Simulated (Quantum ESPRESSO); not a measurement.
# 1H-WS₂ monolayer: projected density of states

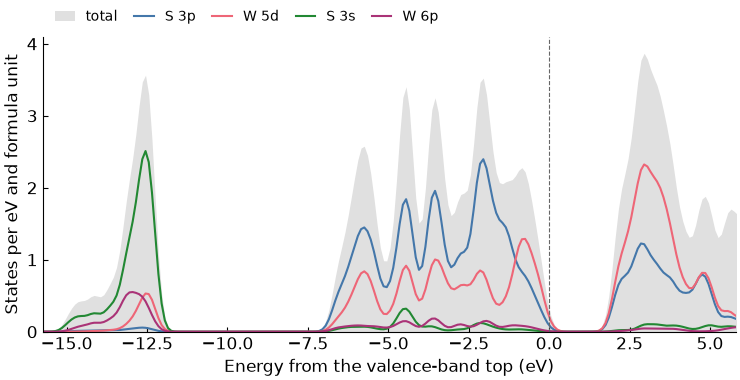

1H-WS₂ monolayer, with a = 3.115 Å in the plane. Calculated in Quantum ESPRESSO with the PBEsol functional (a plane-wave cutoff of 544 eV and 12 × 12 × 1 k-points). The curves are smoothed (Gaussian, σ = 0.18 eV). Zero is the top of the valence band.

At the top of the valence band, within 1 eV of its edge, the states are mainly W 5d (60 %) with S 3p (33 %). Above the gap of 2.0 eV, the first 1.5 eV of empty states are a mix of W 5d (59 %) and S 3p (32 %). The filled states in the plot form two groups, 5.1 eV from each other: 14 electrons per formula unit between −6.9 and 0.0 eV (S 3p leads) and 4 electrons per formula unit between −15.1 and −12.0 eV (S 3s leads). The highest peak of filled states in the plot, at about −12.5 eV, is mostly S 3s (71 %) with W 5d (15 %) and W 6p (12 %).

PBEsol as a rule gives too small a gap. The run has no spin–orbit coupling, which matters for W.

Measured cost of this study's runs, whether or not they are used above (PBEsol, WS2, 3 atoms, k-mesh 12×12×1, cutoff 544.2 eV), all on 4 MPI ranks of Arm Neoverse V2, shared host:

| program | run | wall time |
| --- | --- | --- |
| Quantum ESPRESSO's pw.x | SCF | 16 s |
| Quantum ESPRESSO's projwfc.x | projections | 1.1 s |

Each time is that of one step. Some steps read the files of earlier runs, which need not all be listed here.

[This study's Quantum ESPRESSO runs used version 7.5.]
